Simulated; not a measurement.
# Energy along a hop: V_Li in Li₂O

A Li vacancy in Li₂O (Fm3̄m), in a supercell of 81 atoms with charge −1. A path for a Li atom between two relaxed sites was found by the nudged elastic band method with five images, the highest of which climbs to the saddle (PBEsol). Points are images; the line only guides the eye.

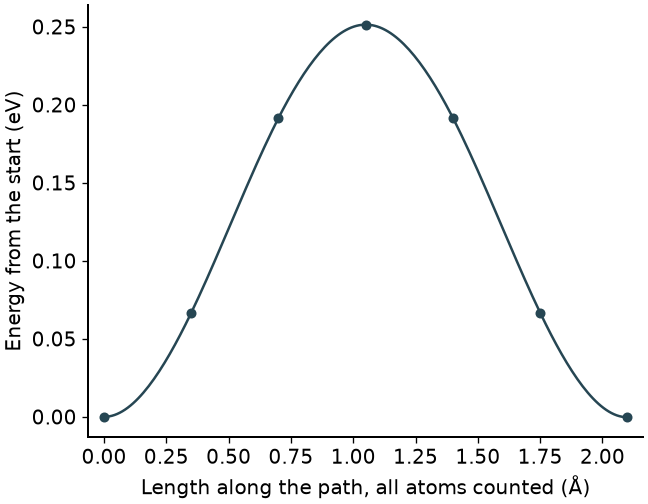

The barrier is 0.25 eV, the same both ways to within 0.01 eV. At the highest image the moving Li atom is 1.77 Å from its nearest neighbour, an O atom, against 1.91 Å at the start. With an assumed attempt frequency of 10¹³ per second, that means about 7.7 × 10¹⁰ hops per second at 600 K. Charged cells stand in a uniform background.

Values given without a source come from calculations.

The run (nudged elastic band, PBEsol, Li53O27, 80 atoms, charge -1, k-mesh 1×1×1, cutoff 420 eV) took 5.2 min on 4 threads of Arm Neoverse V1, shared host.
